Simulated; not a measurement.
# BHO (singlet): wave-function methods side by side at scale of all distances = 1.000, 6-31G, part 2 of 2

Gaussian basis; 6-31G, core rule «outside noble gas», up to 2 orbitals frozen.

**10. CASSCF and NEVPT2, 2 electrons in 2 orbitals**

Contents of in.yaml:

```yaml
crystal:
  periodic: [false, false, false]
  atoms:
    - {symbol: B, position_ang: [0.000000, 0.000000, 0.008418]}
    - {symbol: O, position_ang: [0.000000, 0.000000, -1.189543]}
    - {symbol: H, position_ang: [0.000000, 0.000000, 1.181125]}
basis:
  gaussian: {orbitals: 6-31G}
correlation: {method: sc_nevpt2, electrons: outside_noble_gas, active_space: {window: {electrons: 2, orbitals: 2}}}
```

On the command line:

```console
$ dft run in.yaml --threads 1 --pin off --events-out ev --progress --plain --max-ram 2393MiB
```

Standard output:

```text
Functional definition: HF
  name "HF"
  cite "Fock, Z. Phys. 61, 126 (1930) doi:10.1007/BF01340294"
  parent pbe
  exchange = exact_x
  correlation = 0
233 factors; integrals over basis functions are off by at most 1.9e-4 eV
mean field evaluation 1: about -2720.7081 eV, gradient 4.0e1 eV
mean field evaluation 2: about -2720.7121 eV, gradient 4.0e1 eV
mean field evaluation 4: about -2724.3391 eV, gradient 1.9e0 eV
mean field evaluation 8: about -2724.3604 eV, gradient 6.0e-5 eV
mean field -2724.36037091 eV, -100.1183969931 hartree, gradient 3.0e-6 eV, S^2 0.000000; 0 other end points of the search recorded, 0 dependent functions left out
reference -2724.36037091 eV, -100.1183969931 hartree; 7, 7 occupied and 13, 13 virtual orbitals, 233 factors
state -2724.99330910 eV, -100.1416570427 hartree
state -2724.99330910 eV, -100.1416570427 hartree; corrected -2729.60621004 eV, -100.3111780256 hartree
Total energy: -2729.60621004 eV, -100.3111780256 hartree
```

Run time: 0.18 s. Hardware: 1 thread of Arm Neoverse V1, shared host.

From the report: 4 determinants; active occupations 1.96, 0.04.

**11. CASSCF and MRCISD+Q, 10 electrons in 9 orbitals**

in.yaml, as its differences from that of step 10:

```diff
@@ -8,2 +8,2 @@
   gaussian: {orbitals: 6-31G}
-correlation: {method: sc_nevpt2, electrons: outside_noble_gas, active_space: {window: {electrons: 2, orbitals: 2}}}
+correlation: {method: fic_mrcisd_q, electrons: outside_noble_gas, active_space: {window: {electrons: 10, orbitals: 9}, shells: [{species: B, l: s, shell: 2}, {species: B, l: p, shell: 2}, {species: H, l: s, shell: 1}, {species: O, l: s, shell: 2}, {species: O, l: p, shell: 2}]}}
```

Launched as before.

Standard output (excerpt; [...] marks lines left out):

```text
Functional definition: HF
  name "HF"
  cite "Fock, Z. Phys. 61, 126 (1930) doi:10.1007/BF01340294"
  parent pbe
[...]
388 factors; integrals over basis functions are off by at most 1.2e-7 eV
[...]
mean field -2724.36048007 eV, -100.1184010046 hartree, gradient 3.0e-6 eV, S^2 0.000000; 0 other end points of the search recorded, 0 dependent functions left out
reference -2724.36048007 eV, -100.1184010046 hartree; 7, 7 occupied and 13, 13 virtual orbitals, 388 factors
state -2728.14775722 eV, -100.2575808728 hartree
contracted CI cycle   1: correlation 0.00000000 eV, 0.0000000000 hartree, residual 1.17e1 eV
contracted CI cycle   2: correlation -1.54326095 eV, -0.0567137938 hartree, residual 2.59e0 eV
contracted CI cycle   3: correlation -1.62214804 eV, -0.0596128410 hartree, residual 6.24e-1 eV
contracted CI cycle   4: correlation -1.62667135 eV, -0.0597790696 hartree, residual 1.45e-1 eV
contracted CI cycle   5: correlation -1.62691077 eV, -0.0597878682 hartree, residual 3.52e-2 eV
contracted CI cycle   6: correlation -1.62692409 eV, -0.0597883574 hartree, residual 9.79e-3 eV
contracted CI cycle   7: correlation -1.62692510 eV, -0.0597883947 hartree, residual 2.15e-3 eV
contracted CI cycle   8: correlation -1.62692515 eV, -0.0597883967 hartree, residual 5.24e-4 eV
state -2728.14775722 eV, -100.2575808728 hartree; corrected -2729.81195147 eV, -100.3187388834 hartree
Total energy: -2729.81195147 eV, -100.3187388834 hartree
Checks for a lower state left out: starts, orbital_swaps
```

Wall time 4.5 s (1 thread of Arm Neoverse V1, shared host); peak memory 0.32 GiB.

From the report: 4,076 determinants; active occupations 2.00, 1.98, 1.98, 1.95, 1.95, 0.05, 0.05, 0.03, 0.01.

**12. CASSCF and MRCISD+Q(relaxed), 10 electrons in 9 orbitals**

Contents of in.yaml:

```yaml
crystal:
  periodic: [false, false, false]
  atoms:
    - {symbol: B, position_ang: [0.000000, 0.000000, 0.008418]}
    - {symbol: O, position_ang: [0.000000, 0.000000, -1.189543]}
    - {symbol: H, position_ang: [0.000000, 0.000000, 1.181125]}
basis:
  gaussian: {orbitals: 6-31G}
correlation: {method: fic_mrcisd_q_relaxed, electrons: outside_noble_gas, active_space: {window: {electrons: 10, orbitals: 9}, shells: [{species: B, l: s, shell: 2}, {species: B, l: p, shell: 2}, {species: H, l: s, shell: 1}, {species: O, l: s, shell: 2}, {species: O, l: p, shell: 2}]}}
```

The command is unchanged.

Standard output (excerpt; [...] marks lines left out):

```text
Functional definition: HF
  name "HF"
  cite "Fock, Z. Phys. 61, 126 (1930) doi:10.1007/BF01340294"
  parent pbe
[...]
388 factors; integrals over basis functions are off by at most 1.2e-7 eV
[...]
mean field -2724.36048007 eV, -100.1184010046 hartree, gradient 3.0e-6 eV, S^2 0.000000; 0 other end points of the search recorded, 0 dependent functions left out
reference -2724.36048007 eV, -100.1184010046 hartree; 7, 7 occupied and 13, 13 virtual orbitals, 388 factors
state -2728.14775722 eV, -100.2575808728 hartree
contracted CI cycle   1: correlation 0.00000000 eV, 0.0000000000 hartree, residual 1.17e1 eV
contracted CI cycle   2: correlation -1.54326095 eV, -0.0567137938 hartree, residual 2.84e0 eV
contracted CI cycle   3: correlation -1.63335755 eV, -0.0600247827 hartree, residual 1.07e0 eV
contracted CI cycle   4: correlation -1.64615465 eV, -0.0604950675 hartree, residual 5.81e-1 eV
contracted CI cycle   5: correlation -1.64951122 eV, -0.0606184192 hartree, residual 2.43e-1 eV
contracted CI cycle   6: correlation -1.65024050 eV, -0.0606452197 hartree, residual 1.17e-1 eV
contracted CI cycle   7: correlation -1.65037386 eV, -0.0606501206 hartree, residual 5.34e-2 eV
contracted CI cycle   8: correlation -1.65040561 eV, -0.0606512875 hartree, residual 2.32e-2 eV
contracted CI cycle   9: correlation -1.65041174 eV, -0.0606515126 hartree, residual 1.13e-2 eV
contracted CI cycle  10: correlation -1.65041336 eV, -0.0606515721 hartree, residual 5.11e-3 eV
contracted CI cycle  11: correlation -1.65041371 eV, -0.0606515850 hartree, residual 2.98e-3 eV
contracted CI cycle  12: correlation -1.65041381 eV, -0.0606515889 hartree, residual 1.42e-3 eV
state -2728.14775722 eV, -100.2575808728 hartree; corrected -2729.83763205 eV, -100.3196826276 hartree
Total energy: -2729.83763205 eV, -100.3196826276 hartree
Checks for a lower state left out: starts, orbital_swaps
```

It took 5.5 s on 1 thread of Arm Neoverse V1, shared host; peak memory 0.32 GiB.

From the report: 4,076 determinants; active occupations 2.00, 1.98, 1.98, 1.95, 1.95, 0.05, 0.05, 0.03, 0.01.

**13. CASSCF and NEVPT2, 10 electrons in 9 orbitals**

Contents of in.yaml:

```yaml
crystal:
  periodic: [false, false, false]
  atoms:
    - {symbol: B, position_ang: [0.000000, 0.000000, 0.008418]}
    - {symbol: O, position_ang: [0.000000, 0.000000, -1.189543]}
    - {symbol: H, position_ang: [0.000000, 0.000000, 1.181125]}
basis:
  gaussian: {orbitals: 6-31G}
correlation: {method: sc_nevpt2, electrons: outside_noble_gas, active_space: {window: {electrons: 10, orbitals: 9}, shells: [{species: B, l: s, shell: 2}, {species: B, l: p, shell: 2}, {species: H, l: s, shell: 1}, {species: O, l: s, shell: 2}, {species: O, l: p, shell: 2}]}}
```

Same command.

Standard output:

```text
Functional definition: HF
  name "HF"
  cite "Fock, Z. Phys. 61, 126 (1930) doi:10.1007/BF01340294"
  parent pbe
  exchange = exact_x
  correlation = 0
388 factors; integrals over basis functions are off by at most 1.2e-7 eV
mean field evaluation 1: about -2720.7081 eV, gradient 4.0e1 eV
mean field evaluation 2: about -2720.7122 eV, gradient 4.0e1 eV
mean field evaluation 4: about -2724.3392 eV, gradient 1.9e0 eV
mean field evaluation 8: about -2724.3605 eV, gradient 6.0e-5 eV
mean field -2724.36048007 eV, -100.1184010046 hartree, gradient 3.0e-6 eV, S^2 0.000000; 0 other end points of the search recorded, 0 dependent functions left out
reference -2724.36048007 eV, -100.1184010046 hartree; 7, 7 occupied and 13, 13 virtual orbitals, 388 factors
state -2728.14775722 eV, -100.2575808728 hartree
state -2728.14775722 eV, -100.2575808728 hartree; corrected -2729.42836506 eV, -100.3046423431 hartree
Total energy: -2729.42836506 eV, -100.3046423431 hartree
Checks for a lower state left out: starts, orbital_swaps
```

Run time: 3.2 s. Hardware: 1 thread of Arm Neoverse V1, shared host.

From the report: 4,076 determinants; active occupations 2.00, 1.98, 1.98, 1.95, 1.95, 0.05, 0.05, 0.03, 0.01.

**14. Full CI**

Contents of in.yaml:

```yaml
crystal:
  periodic: [false, false, false]
  atoms:
    - {symbol: B, position_ang: [0.000000, 0.000000, 0.008418]}
    - {symbol: O, position_ang: [0.000000, 0.000000, -1.189543]}
    - {symbol: H, position_ang: [0.000000, 0.000000, 1.181125]}
basis:
  gaussian: {orbitals: 6-31G}
correlation: {method: fci, electrons: outside_noble_gas}
```

Launched as before.

Standard output:

```text
Functional definition: HF
  name "HF"
  cite "Fock, Z. Phys. 61, 126 (1930) doi:10.1007/BF01340294"
  parent pbe
  exchange = exact_x
  correlation = 0
388 factors; integrals over basis functions are off by at most 1.2e-7 eV
mean field evaluation 1: about -2720.7081 eV, gradient 4.0e1 eV
mean field evaluation 2: about -2720.7122 eV, gradient 4.0e1 eV
mean field evaluation 4: about -2724.3392 eV, gradient 1.9e0 eV
mean field evaluation 8: about -2724.3605 eV, gradient 6.0e-5 eV
mean field -2724.36048007 eV, -100.1184010046 hartree, gradient 3.0e-6 eV, S^2 0.000000; 0 other end points of the search recorded, 0 dependent functions left out
2 core orbitals not correlated: weight in the atoms' cores, before any rotation towards them, 1.000 or more for the frozen orbitals, at most 0.000 for the correlated occupied ones
reference -2724.36048007 eV, -100.1184010046 hartree; 5, 5 occupied and 13, 13 virtual orbitals, 388 factors
state -2729.83640566 eV, -100.3196375585 hartree
Total energy: -2729.83640566 eV, -100.3196375585 hartree
```

Run time: 95 s. Hardware: 1 thread of Arm Neoverse V1, shared host; peak memory 1.2 GiB.

From the report: 18,367,552 determinants, symmetry A1.

**15. Natural occupations**

Natural occupations of the FCI state about the gap (report; correlated orbitals 1 to 10): 1.987, 1.973, 1.969, 1.940, 1.940, 0.056, 0.056, 0.031, 0.014, 0.013. The count of effectively unpaired electrons, Σ n²(2 − n)², is 0.06; a single determinant of this spin has 0.

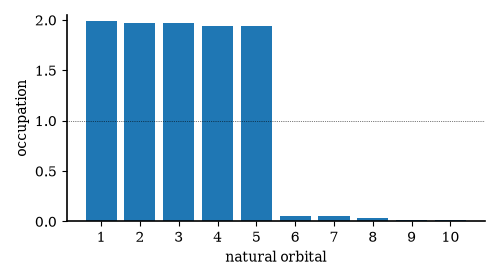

Natural occupations of the FCI state.

**16. All levels against the top one**

The yardstick is full CI for this spin, exact in this basis with these frozen cores. Rows without a time come out of other runs: HF, MP2 and CCSD of CCSD(T), CCSDT of CCSDT(Q), CASSCF and MRCISD of the multireference runs.

| method | energy from the lowest RHF (kcal/mol) | from FCI (kcal/mol) | time |
| --- | --- | --- | --- |
| RHF | 0.00 | +126.28 |  |
| RMP2 | -120.85 | +5.43 |  |
| CISD | -114.12 | +12.16 | 0.45 s |
| RCCSD | -121.42 | +4.86 |  |
| RCCSD(T) | -125.57 | +0.71 | 0.18 s |
| BCCD(T) | -125.64 | +0.64 | 0.21 s |
| RCCSDT | -125.94 | +0.34 |  |
| CISDTQ | -125.56 | +0.72 | 2.3 s |
| RCCSDT(Q) | -126.37 | -0.09 | 0.66 s |
| RCCSDTQ | -126.28 | 0.00 | 7 s |
| CASSCF pair | -14.60 | +111.68 |  |
| NEVPT2 pair | -120.97 | +5.31 | 0.18 s |
| MRCISD pair | -116.46 | +9.82 |  |
| MRCISD+Q pair | -123.74 | +2.54 | 0.3 s |
| CASSCF valence | -87.34 | +38.94 |  |
| NEVPT2 valence | -116.87 | +9.41 | 3.2 s |
| MRCISD valence | -124.86 | +1.42 |  |
| MRCISD+Q valence | -125.72 | +0.56 | 4.5 s |
| MRCISD+Q(relaxed) valence | -126.31 | -0.03 | 5.5 s |
| FCI | -126.28 | 0 | 95 s |

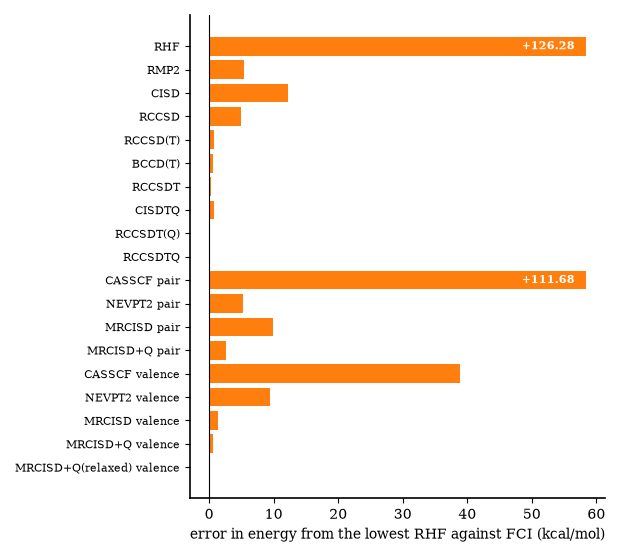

Error of each method against FCI. Bars with a number in them are cut short.

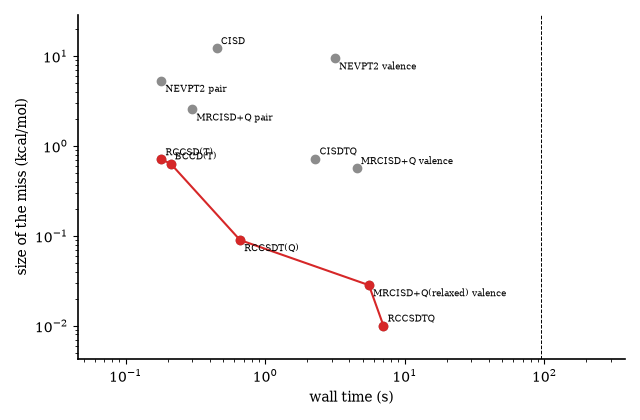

Miss against cost. Red marks the levels that no quicker level drawn beats (of those quicker than the yardstick), and the dashed line is the time of FCI. Misses under 0.01 kcal/mol are drawn at that value. Times are from a shared host. Runs this short are mostly start-up, so their order is noise.

**17. Summary of results**

This closing draws on all 2 parts.

```
                         quantity                                                                                               value
         FCI below the RHF energy                                                                                          -5.4760 eV
                    RMP2 from FCI                                                                                      +5.43 kcal/mol
                   RCCSD from FCI                                                                                      +4.86 kcal/mol
                RCCSD(T) from FCI                                                                                      +0.71 kcal/mol
               RCCSDT(Q) from FCI                                                                                      -0.09 kcal/mol
             NEVPT2 pair from FCI                                                                                      +5.31 kcal/mol
           MRCISD+Q pair from FCI                                                                                      +2.54 kcal/mol
          NEVPT2 valence from FCI                                                                                      +9.41 kcal/mol
levels within 1 kcal/mol (43 meV)  RCCSD(T), BCCD(T), RCCSDT, CISDTQ, RCCSDT(Q), RCCSDTQ, MRCISD+Q valence, MRCISD+Q(relaxed) valence
                    T1 diagnostic                                                                                               0.024
   effectively unpaired electrons                                                                                                0.06
```

**Reading.** RCCSD(T) misses by +0.71 kcal/mol, 0.6 % of the correlation energy. RCCSDT(Q) falls below full CI, which methods that aren't variational can do. One determinant dominates. Of the multireference levels listed MRCISD+Q(relaxed) valence comes nearest in total energy (-0.03 kcal/mol), which doesn't show that its space is the better one. These misses are within one basis, not against nature.
